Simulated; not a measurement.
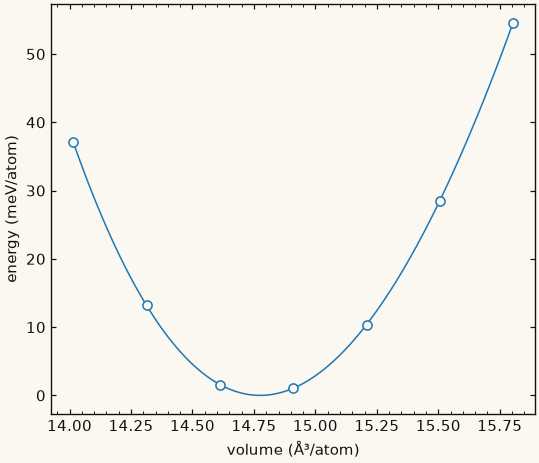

The figure shows the energy against volume for MoRu, space group P-6m2 (No. 187).

The given structure:
```xyz
2
Lattice="2.7774 0.0000 0.0000 -1.3887 2.4053 0.0000 0.0000 0.0000 4.4637" Properties=species:S:1:pos:R:3 pbc="T T T"
Ru    0.0000    1.6035    2.2319
Mo    1.3887    0.8018    0.0000
```

Method: all-electron LAPW DFT, no spin polarisation; energies at scaled volumes of the given cell, shape and fractions fixed, counted from the fit's minimum, third-order Birch-Murnaghan fit. Level: PBE.

k mesh 11×11×6; occupations Fermi–Dirac; smearing width 0.05 eV; potentials all electron LAPW, scalar relativistic; program settings basis error eV/atom 0.0005.

From this curve and the settings, what does the calculation give for the pressure at the same points?

The pressure falls from 16.42 GPa at volume 14.02 Å³/atom to −15.97 GPa at 15.80 Å³/atom, and changes sign near 14.78 Å³/atom.

| volume (Å³/atom) | pressure (GPa) |
| --- | --- |
| 14.02 | 16.42 |
| 14.31 | 9.42 |
| 14.61 | 3.15 |
| 14.91 | −2.45 |
| 15.21 | −7.47 |
| 15.51 | −11.96 |
| 15.80 | −15.97 |

Keep in mind: shape and atomic fractions are frozen while scaling, which makes layered, chain and framework solids too stiff.

Timing: a run of the PBE equation of state behind this (2 atoms in its input) needed 12 min on one thread of Intel Xeon at 2.5 GHz (Skylake/Cascade Lake). The host was shared with other jobs. The program was a development build.
